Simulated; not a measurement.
## Run report: C, geometry relaxation (part 1 of 2)

C (P6₃/mmc, 16 atoms in the cell), computed with DFT PBE, scalar-relativistic, plane waves, PAW, no spin polarisation.

The structure derives from an entry of the Crystallography Open Database. It belongs to a series of runs on one base structure; here: the database's cell, atoms relaxed. Figures and captions count atoms from 1; the log counts them from 0 in places.

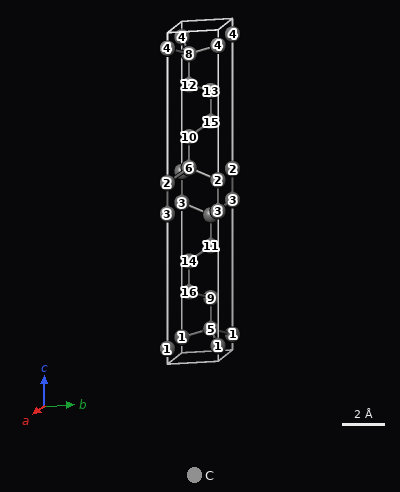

Figure 1. The starting structure (ball-and-stick view of the cell of the calculation, seen slightly off an axis; atoms are numbered from 1 in the order of the input). An atom can appear more than once, as a periodic image. Near neighbours in the periodic cell (some may lie outside the picture): C has 4 C at 1.54 Å.

### Results in brief

| quantity | value |
| --- | --- |
| outcome | converged |
| space group (tolerance 0.01 Å) | P6₃/mmc (194) |
| electrons treated | 64 |
| free energy | −4012.8479 eV |
| Fermi energy | 15.580 eV |
| gap on the k-point mesh | 4.40 eV |
| pressure | 1.97 GPa |
| final volume | 90.75 Å³ |
| largest force (length of the vector) at the end | 0.005 eV/Å |
| final cell | a = 2.522 Å, b = 2.522 Å, c = 16.474 Å, α = 90.00°, β = 90.00°, γ = 120.00° |
| hardware | 4 threads of Intel Xeon @ 2.50GHz (Skylake/Cascade Lake), 189 GiB of memory available, shared host |
| wall time | 25 s (CPU time 90 s) |
| peak memory | 0.53 GiB |

### Remarks

The program warns: the SCF threshold is looser than advised for the printed stress.

### Input file
```yaml
crystal:
  lattice:
    - [2.5221, 0.0, 0.0]
    - [-1.26105, 2.1842026709, 0.0]
    - [0.0, 0.0, 16.4743]
  atoms:
    - { symbol: C, position: [0.0, 0.0, 0.04688] }
    - { symbol: C, position: [0.0, 0.0, 0.54688] }
    - { symbol: C, position: [0.0, 0.0, 0.45312] }
    - { symbol: C, position: [0.0, 0.0, 0.95312] }
    - { symbol: C, position: [0.3333333333, 0.6666666667, 0.07813] }
    - { symbol: C, position: [0.6666666667, 0.3333333333, 0.57813] }
    - { symbol: C, position: [0.3333333333, 0.6666666667, 0.42187] }
    - { symbol: C, position: [0.6666666667, 0.3333333333, 0.92187] }
    - { symbol: C, position: [0.3333333333, 0.6666666667, 0.17188] }
    - { symbol: C, position: [0.6666666667, 0.3333333333, 0.67188] }
    - { symbol: C, position: [0.3333333333, 0.6666666667, 0.32812] }
    - { symbol: C, position: [0.6666666667, 0.3333333333, 0.82812] }
    - { symbol: C, position: [0.3333333333, 0.6666666667, 0.79688] }
    - { symbol: C, position: [0.6666666667, 0.3333333333, 0.29688] }
    - { symbol: C, position: [0.3333333333, 0.6666666667, 0.70312] }
    - { symbol: C, position: [0.6666666667, 0.3333333333, 0.20312] }
basis:
  ecutwfc: 420
kpoints:
  mp_grid: { grid: [12, 12, 2] }
hamiltonian:
  xc: pbe
scf:
  occupations: { method: gaussian, width: 0.02 }
output:
  forces: true
  stress: true
  eigenvalues: true
  write_density: true
  write_potential: true
  elf: true
  volumetric_format: npy
relax:
  adjacent_minimum: "off"
  f_tol: 0.01
  max_steps: 40
```

Command:
```bash
dft run input.yaml --threads 4 --pin off --max-ram 10240MiB --backend cpu --events-out ev --progress --plain --runs-dir out
```

### Output
```
Warning: output.stress: scf.convergence.dr2_threshold = 1e-7 eV (the SCF's general default) is looser than the 1.6e-9 eV advised for a printed stress (1e-10 eV for each atom of the cell: 16). What an SCF threshold leaves in a stress goes as its square root, and in the free energy as the threshold itself, and one threshold admits the most on a small cell: of the crystals measured, under no hybrid functional and no lock of the moments, on runs that ended without the residual-converged pass, on stresses that held no estimate of that error, the worst erred by over 100 MPa in a component at 1e-7 eV an atom and by under 5 at 1e-10. Every solve of this run answers to scf.convergence.dr2_threshold, and the tensor of one is reported: a single SCF on the reported geometry and on this run's grids (its basis.xc_grid and basis.ecutrho_ratio typed), with scf.convergence.dr2_threshold at 1.6e-9 eV or tighter, prints it and tightens no other solve. Else set scf.convergence.dr2_threshold to 1.6e-9 eV or tighter. The threshold is an SCF's pass mark: one that does not reach it within its budget of iterations ends unconverged, or closes short of it on a stop that the run arms, and scf.convergence.dr2_threshold's page says what that costs each kind of run
Engine: dft, x86_64-unknown-linux-gnu
Pseudopotentials: kind: paw
Pseudopotential: C, paw, valence charge 4, recommended cutoff 420 eV (normal), C.paw
Functional definition: PBE
  parameter kappa = 0.804
  parameter beta = 0.06672455060314922
  exchange = pbe_x(kappa = kappa, mu = beta*pi^2/3)
  correlation = pbe_c(beta = beta)
Crystal: 16 atoms, lattice volume = 90.753 Å³
Basis set: ecut = 420 eV, 1789 PW (Γ), exchange–correlation on 36×36×240 points (8 copies of the dense FFT grid, shifted against one another)
Bands: 48, of which v1, the nominal top of the filled ones, is band 32 counted from 1 (31 counted from 0)
Symmetry: 24 space group operations
Space group: P63/mmc (ITA 194), of the structure as read, at distance tolerance 4.5e-5 Å
k-points: 38 of 288
Non-local potential: C, projectors of the file, l = 0: 2, l = 1: 2, l = 2: 1
PAW form: soft (Blöchl's): semilocal exchange-correlation on the pseudo side does not see the compensation charge
PAW one-centre angular grid: C, 110 points (default); XC on 64 Gauss nodes
Initial density: superposition of atomic densities (neutral atoms: chi_scale 0, normalization atom), corrected by the library's trained network
Initial wavefunctions: pseudopotential atomic-orbital guess
Functional: x = pbe(κ = 0.804, μ = 0.2195149727645171), c = pbe(β = 0.06672455060314922)
SCF iter   1: F=—  HF=-4012.835323 eV  |F-HF|=—  |Δ(HF+E_count)|=         —  Δρ=3.02e-3  dr2=5.37e-3  ethr=1.77e-3  ⟨swp⟩=6.2  Hψ=7964  notcnv=0  defer=91
preconditioner: auto → none  [insulator: Δε(μ)=4.376 eV  Ē_g=17.050 eV  σ=0.020 eV  W_gap=1.00  n_scr=12 (ndim 8)  ℏωp=31.2 eV  f_vac=0.000  D(μ)=0.00/eV (n_scr^D=0)  ε∞_Penn≈4.3]
SCF iter   2: F=—  HF=-4012.835237 eV  |F-HF|=—  |Δ(HF+E_count)|=   8.56e-5  Δρ=1.30e-3  dr2=7.45e-4  ethr=8.39e-6  ⟨swp⟩=2.2  Hψ=3380  notcnv=0  defer=330
SCF iter   3: F=—  HF=-4012.835539 eV  |F-HF|=—  |Δ(HF+E_count)|=   3.02e-4  Δρ=2.68e-4  dr2=4.87e-5  ethr=1.16e-6  ⟨swp⟩=2.1  Hψ=2407  notcnv=0  defer=330
iter 4 did not close the SCF: its close was put off for the readings that it lacked (scf_convergence_deferred on its scf_iter line)
SCF iter   4: F=-4012.835553 eV  HF=-4012.835550 eV  |F-HF|=3.13e-6  |Δ(HF+E_count)|=   1.10e-5  Δρ=9.22e-5  dr2=1.92e-6  ethr=7.61e-8  ⟨swp⟩=2.0  Hψ=2374  notcnv=0  defer=330
iter 5 did not close the SCF: its close was put off for the readings that it lacked (scf_convergence_deferred on its scf_iter line)
SCF iter   5: F=-4012.835554 eV  HF=-4012.835554 eV  |F-HF|=1.19e-8  |Δ(HF+E_count)|=   3.45e-6  Δρ=1.23e-5  dr2=8.35e-8  ethr=3.00e-9  ⟨swp⟩=2.0  Hψ=2512  notcnv=0  defer=330
SCF iter   6: F=-4012.835554 eV  HF=-4012.835554 eV  |F-HF|=1.91e-10  |Δ(HF+E_count)|=   4.62e-8  Δρ=2.18e-6  dr2=3.02e-9  ethr=1.30e-10  ⟨swp⟩=12.8  Hψ=12332  notcnv=0
SCF 1 converged in 6 iterations: F = -4012.835554 eV  dr2 = 3.02e-9
  greatest PAW one-centre occupation: 0.645 electrons in one spin orbital (limit 2), on the C atom at site 15 (counted from 0), in its partial waves of l = 0
relax step   1: F+E_penalty+E_count = -4012.83555376 eV  Δ(F+E_penalty+E_count) = +0.000e0 eV  max|allowed force component| = 3.238e-1 eV/Å  Δτ_max = 0.0000 Å  (6 SCF iters, dr2 threshold 2.50e-6 eV, accepted)
Initial density: handed on by an earlier stage of this run
Initial wavefunctions: those handed on with the density
iter 1 solved again at ethr=5.96e-6 eV; its pass at ethr=3.10e-3 eV (dr2=3.81e-3 eV) is discarded
SCF iter   1: F=—  HF=-4012.846976 eV  |F-HF|=—  |Δ(HF+E_count)|=         —  Δρ=2.42e-3  dr2=3.80e-3  ethr=5.96e-6  ⟨swp⟩=1.6  Hψ=4977  notcnv=0  defer=378
preconditioner: auto → none  [insulator: Δε(μ)=4.384 eV  Ē_g=17.050 eV  σ=0.020 eV  W_gap=1.00  n_scr=12 (ndim 8)  ℏωp=31.2 eV  f_vac=0.000  D(μ)=0.00/eV (n_scr^D=0)  ε∞_Penn≈4.3]
SCF iter   2: F=—  HF=-4012.846065 eV  |F-HF|=—  |Δ(HF+E_count)|=   9.11e-4  Δρ=8.92e-4  dr2=3.19e-4  ethr=5.93e-6  ⟨swp⟩=2.2  Hψ=2339  notcnv=0  defer=378
SCF iter   3: F=—  HF=-4012.846047 eV  |F-HF|=—  |Δ(HF+E_count)|=   1.88e-5  Δρ=2.80e-4  dr2=2.55e-5  ethr=4.99e-7  ⟨swp⟩=2.3  Hψ=2614  notcnv=0  defer=378
iter 4 did not close the SCF: its close was put off for the readings that it lacked (scf_convergence_deferred on its scf_iter line)
SCF iter   4: F=-4012.846049 eV  HF=-4012.846049 eV  |F-HF|=4.40e-7  |Δ(HF+E_count)|=   2.82e-6  Δρ=4.37e-5  dr2=1.08e-6  ethr=3.99e-8  ⟨swp⟩=2.4  Hψ=2442  notcnv=0  defer=378
iter 5 did not close the SCF: its close was put off for the readings that it lacked (scf_convergence_deferred on its scf_iter line)
SCF iter   5: F=-4012.846049 eV  HF=-4012.846049 eV  |F-HF|=3.45e-9  |Δ(HF+E_count)|=   1.19e-8  Δρ=1.36e-5  dr2=6.17e-8  ethr=1.68e-9  ⟨swp⟩=2.0  Hψ=2321  notcnv=0  defer=378
SCF iter   6: F=-4012.846049 eV  HF=-4012.846049 eV  |F-HF|=2.46e-10  |Δ(HF+E_count)|=   1.63e-8  Δρ=2.21e-6  dr2=1.81e-9  ethr=9.63e-11  ⟨swp⟩=11.8  Hψ=12090  notcnv=0
SCF 2 converged in 6 iterations: F = -4012.846049 eV  dr2 = 1.81e-9
  greatest PAW one-centre occupation: 0.644 electrons in one spin orbital (limit 2), on the C atom at site 3 (counted from 0), in its partial waves of l = 0
relax step   2: F+E_penalty+E_count = -4012.84604939 eV  Δ(F+E_penalty+E_count) = -1.050e-2 eV  max|allowed force component| = 1.944e-1 eV/Å  Δτ_max = 0.0088 Å  (6 SCF iters, dr2 threshold 6.55e-6 eV, accepted)
SCF iter   1: F=—  HF=-4012.847953 eV  |F-HF|=—  |Δ(HF+E_count)|=         —  Δρ=9.32e-4  dr2=7.63e-4  ethr=6.17e-6  ⟨swp⟩=2.1  Hψ=3773  notcnv=0  defer=374
preconditioner: auto → none  [insulator: Δε(μ)=4.396 eV  Ē_g=17.050 eV  σ=0.020 eV  W_gap=1.00  n_scr=12 (ndim 8)  ℏωp=31.2 eV  f_vac=0.000  D(μ)=0.00/eV (n_scr^D=0)  ε∞_Penn≈4.3]
SCF iter   2: F=—  HF=-4012.847801 eV  |F-HF|=—  |Δ(HF+E_count)|=   1.53e-4  Δρ=3.00e-4  dr2=3.93e-5  ethr=1.19e-6  ⟨swp⟩=2.2  Hψ=2697  notcnv=0  defer=374
SCF iter   3: F=—  HF=-4012.847798 eV  |F-HF|=—  |Δ(HF+E_count)|=   2.52e-6  Δρ=1.21e-4  dr2=5.29e-6  ethr=6.15e-8  ⟨swp⟩=2.4  Hψ=2585  notcnv=0  defer=374
iter 4 did not close the SCF: its close was put off for the readings that it lacked (scf_convergence_deferred on its scf_iter line)
SCF iter   4: F=-4012.847799 eV  HF=-4012.847799 eV  |F-HF|=5.27e-8  |Δ(HF+E_count)|=   5.99e-7  Δρ=1.60e-5  dr2=1.68e-7  ethr=8.26e-9  ⟨swp⟩=2.5  Hψ=2543  notcnv=0  defer=374
iter 5 did not close the SCF: its close was put off for the readings that it lacked (scf_convergence_deferred on its scf_iter line)
SCF iter   5: F=-4012.847799 eV  HF=-4012.847799 eV  |F-HF|=2.28e-9  |Δ(HF+E_count)|=   1.08e-8  Δρ=4.45e-6  dr2=6.64e-9  ethr=2.62e-10  ⟨swp⟩=2.1  Hψ=2380  notcnv=0  defer=374
SCF iter   6: F=-4012.847799 eV  HF=-4012.847799 eV  |F-HF|=1.00e-11  |Δ(HF+E_count)|=   3.25e-9  Δρ=5.83e-7  dr2=1.66e-10  ethr=1.04e-11  ⟨swp⟩=10.5  Hψ=11190  notcnv=0
SCF 3 converged in 6 iterations: F = -4012.847799 eV  dr2 = 1.66e-10
  greatest PAW one-centre occupation: 0.644 electrons in one spin orbital (limit 2), on the C atom at site 7 (counted from 0), in its partial waves of l = 0
relax step   3: F+E_penalty+E_count = -4012.84779880 eV  Δ(F+E_penalty+E_count) = -1.749e-3 eV  max|allowed force component| = 4.860e-2 eV/Å  Δτ_max = 0.0031 Å  (6 SCF iters, dr2 threshold 2.36e-6 eV, accepted)
SCF iter   1: F=—  HF=-4012.847891 eV  |F-HF|=—  |Δ(HF+E_count)|=         —  Δρ=1.89e-4  dr2=3.25e-5  ethr=6.83e-7  ⟨swp⟩=2.3  Hψ=3513  notcnv=0  defer=48
preconditioner: auto → none  [insulator: Δε(μ)=4.399 eV  Ē_g=17.050 eV  σ=0.020 eV  W_gap=1.00  n_scr=12 (ndim 8)  ℏωp=31.2 eV  f_vac=0.000  D(μ)=0.00/eV (n_scr^D=0)  ε∞_Penn≈4.3]
SCF iter   2: F=—  HF=-4012.847919 eV  |F-HF|=—  |Δ(HF+E_count)|=   2.79e-5  Δρ=6.74e-5  dr2=1.81e-6  ethr=5.08e-8  ⟨swp⟩=2.5  Hψ=2804  notcnv=0  defer=55
SCF iter   3: F=—  HF=-4012.847919 eV  |F-HF|=—  |Δ(HF+E_count)|=   1.07e-7  Δρ=2.36e-5  dr2=1.90e-7  ethr=2.83e-9  ⟨swp⟩=2.2  Hψ=2552  notcnv=0  defer=55
iter 4 did not close the SCF: its close was put off for the readings that it lacked (scf_convergence_deferred on its scf_iter line)
SCF iter   4: F=-4012.847919 eV  HF=-4012.847919 eV  |F-HF|=3.84e-9  |Δ(HF+E_count)|=   2.74e-8  Δρ=3.27e-6  dr2=8.73e-9  ethr=2.97e-10  ⟨swp⟩=2.4  Hψ=2389  notcnv=0  defer=55
iter 5 did not close the SCF: its close was put off for the readings that it lacked (scf_convergence_deferred on its scf_iter line)
SCF iter   5: F=-4012.847919 eV  HF=-4012.847919 eV  |F-HF|=2.18e-11  |Δ(HF+E_count)|=  2.57e-10  Δρ=8.85e-7  dr2=3.50e-10  ethr=1.36e-11  ⟨swp⟩=2.0  Hψ=2341  notcnv=0  defer=55
SCF iter   6: F=-4012.847919 eV  HF=-4012.847919 eV  |F-HF|=1.36e-12  |Δ(HF+E_count)|=  9.82e-11  Δρ=1.41e-7  dr2=7.29e-12  ethr=1.00e-12  ⟨swp⟩=8.2  Hψ=9632  notcnv=0
SCF 4 converged in 6 iterations: F = -4012.847919 eV  dr2 = 7.29e-12
relax step   4: F+E_penalty+E_count = -4012.84791911 eV  Δ(F+E_penalty+E_count) = -1.203e-4 eV  max|allowed force component| = 5.084e-3 eV/Å  Δτ_max = 0.0008 Å  (6 SCF iters, dr2 threshold 1.48e-7 eV, accepted)
iter 1 solved again at ethr=1.00e-12 eV; its pass at ethr=3.10e-3 eV (dr2=9.09e-11 eV) is discarded
SCF iter   1: F=—  HF=-4012.847883 eV  |F-HF|=—  |Δ(HF+E_count)|=         —  Δρ=6.79e-7  dr2=7.48e-11  ethr=1.00e-12  ⟨swp⟩=2.0  Hψ=5735  notcnv=0
iter 2 did not close the SCF: its close was put off for the readings that it lacked (scf_convergence_deferred on its scf_iter line)
SCF iter   2: F=-4012.847919 eV  HF=-4012.847919 eV  |F-HF|=1.28e-10  |Δ(HF+E_count)|=   3.58e-5  Δρ=3.36e-7  dr2=2.05e-11  ethr=1.00e-12  ⟨swp⟩=3.0  Hψ=3560  notcnv=0
iter 3 did not close the SCF: its close was put off for the readings that it lacked (scf_convergence_deferred on its scf_iter line)
SCF iter   3: F=-4012.847919 eV  HF=-4012.847919 eV  |F-HF|=6.00e-11  |Δ(HF+E_count)|=  7.55e-11  Δρ=2.27e-7  dr2=9.01e-12  ethr=1.00e-12  ⟨swp⟩=1.0  Hψ=1450  notcnv=0
iter 4 did not close the SCF: its close was put off for the readings that it lacked (scf_convergence_deferred on its scf_iter line)
SCF iter   4: F=-4012.847919 eV  HF=-4012.847919 eV  |F-HF|=1.82e-12  |Δ(HF+E_count)|=  6.46e-11  Δρ=1.87e-8  dr2=2.04e-13  ethr=1.00e-12  ⟨swp⟩=1.0  Hψ=1450  notcnv=0
iter 5 did not close the SCF: its close was put off for the readings that it lacked (scf_convergence_deferred on its scf_iter line)
SCF iter   5: F=-4012.847919 eV  HF=-4012.847919 eV  |F-HF|=1.82e-12  |Δ(HF+E_count)|=  1.82e-12  Δρ=1.46e-8  dr2=6.03e-14  ethr=1.00e-12  ⟨swp⟩=1.0  Hψ=1450  notcnv=0
SCF iter   6: F=-4012.847919 eV  HF=-4012.847919 eV  |F-HF|=9.09e-13  |Δ(HF+E_count)|=  4.55e-13  Δρ=1.31e-8  dr2=3.05e-14  ethr=1.00e-12  ⟨swp⟩=3.2  Hψ=5145  notcnv=0
SCF 5 converged in 6 iterations: F = -4012.847919 eV  dr2 = 3.05e-14
relax step   5: F+E_penalty+E_count = -4012.84791911 eV  Δ(F+E_penalty+E_count) = -2.728e-12 eV  max|allowed force component| = 5.084e-3 eV/Å  Δτ_max = 0.0000 Å  (6 SCF iters, accepted)
```

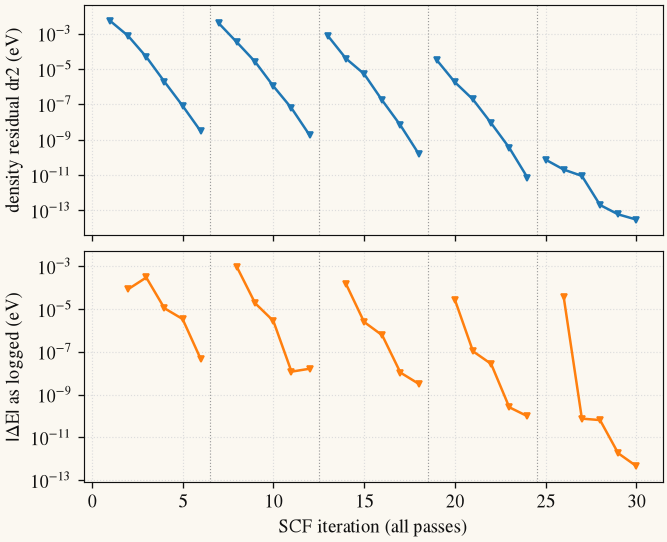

Figure 2. Convergence of the self-consistent field: density residual dr2 and size of the energy change against the SCF iteration. The dotted lines part the SCF passes of the relaxation: geometry steps, rejected trials and re-solves on a re-selected basis. The 5 passes take 6 iterations each, 30 in all.

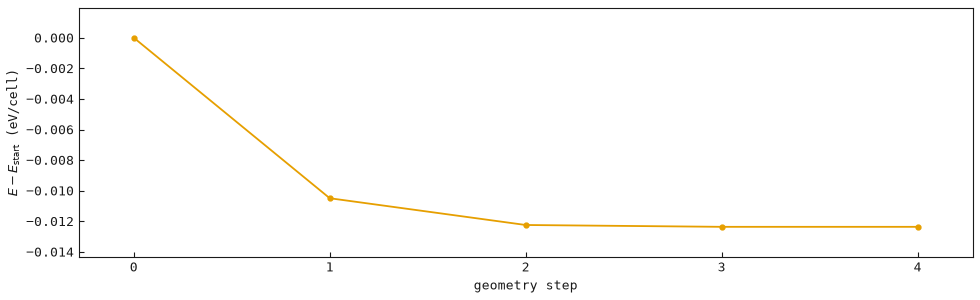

Figure 3. Progress of the relaxation, step by step (the first geometry is step 0 here and step 1 in the log). The largest moves, 0.011 Å, are those of C9, C10, C11 and C12. The lattice vectors keep their values. Distances before and after: C13–C15 1.545 → 1.563 Å, C1–C4 1.545 → 1.539 Å. The space group stays P6_3/mmc (No. 194). The energy falls by 12.4 meV per cell of the calculation in 4 geometry steps. Largest force component: 0.32 eV/Å at the start, 0.0051 eV/Å at the end. (Atoms are counted from 1 in the order of the input.)
